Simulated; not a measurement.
# Charge states of Br_i in Li₆MgBr₈

A Br interstitial, placed in a void with 7 neighbours (Br_i) in Li₆MgBr₈ (Fm3̄m), in a supercell of 60 atoms, by r²SCAN, at geometries from PBEsol. Formation energies are given with chemical potentials of the pure elements. For Br this is the Br-rich limit, where the defect costs the least; other conditions shift all charge states alike. The solid line is the lowest formation energy, dotted lines continue each charge state, and the slope is the charge.

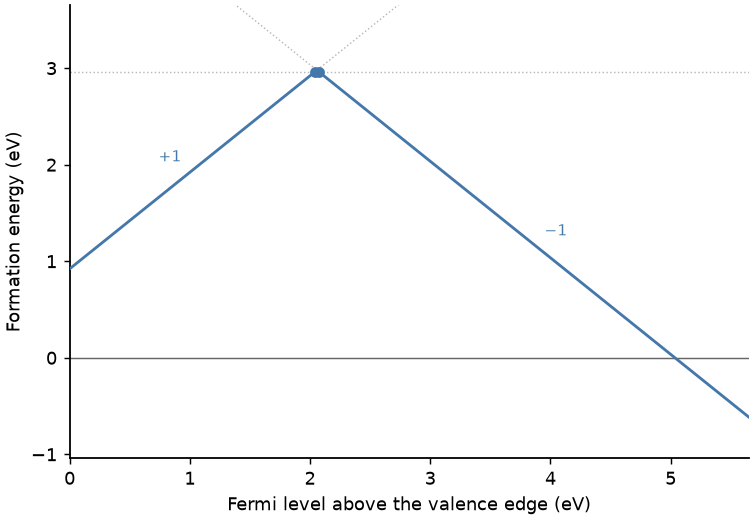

From the valence edge to the conduction edge the lowest charge state goes +1 → 0 → −1. The transition levels are ε(+1/0) = 2.04 eV and ε(0/−1) = 2.07 eV, counted from the valence edge. The range of 0 is narrower than the shift that the finite-size corrections give these levels, so it is uncertain. The formation energy is negative above about 5.0 eV; the crystal would take up the defect until the Fermi level leaves that range.

Charge states from +1 to −1 were run. Only this site was run; in some charge states another one may be lower. The corrections for finite cell size reach 0.43 eV. The gap is 5.65 eV in r²SCAN, as a rule still less than the measured one. The host's structure is taken as given; whether Li₆MgBr₈ has it at room conditions isn't tested.

Unless a measurement is named, the values are calculated.

Wall times in the study that this comes from, which may hold more runs than are used here, all on 4 threads of Arm Neoverse V1, shared host:

| run | level | formula | atoms | charge | k-mesh | cutoff | wall time |
| --- | --- | --- | --- | --- | --- | --- | --- |
| SCF | r2SCAN | Li24Mg4Br33 | 61 | -1 | 1×1×1 | 500 eV | 44 s |
| SCF and fields at the nuclei | r2SCAN, spin-polarised | Li24Mg4Br33 | 61 | 0 | 1×1×1 | 500 eV | 2.4 min |
| SCF | r2SCAN | Li24Mg4Br33 | 61 | +1 | 1×1×1 | 500 eV | 49 s |
| SCF and fields at the nuclei | r2SCAN, spin-polarised | Li24Mg4Br33 | 61 | +1 | 1×1×1 | 500 eV | 2.5 min |
| SCF | r2SCAN | Li6MgBr8 | 60 | 0 | 1×1×1 | 500 eV | 26 s |
| SCF and bands | r2SCAN | Li6MgBr8 | 15 | 0 | 5×5×5 | 500 eV | 37 s |
| place-levels (post-processing) | r2SCAN | Li24Mg4Br33 | 61 | 0 | – | – | 0.36 s |

Each time is that of one step. Some steps read the files of earlier runs, which need not all be listed here.
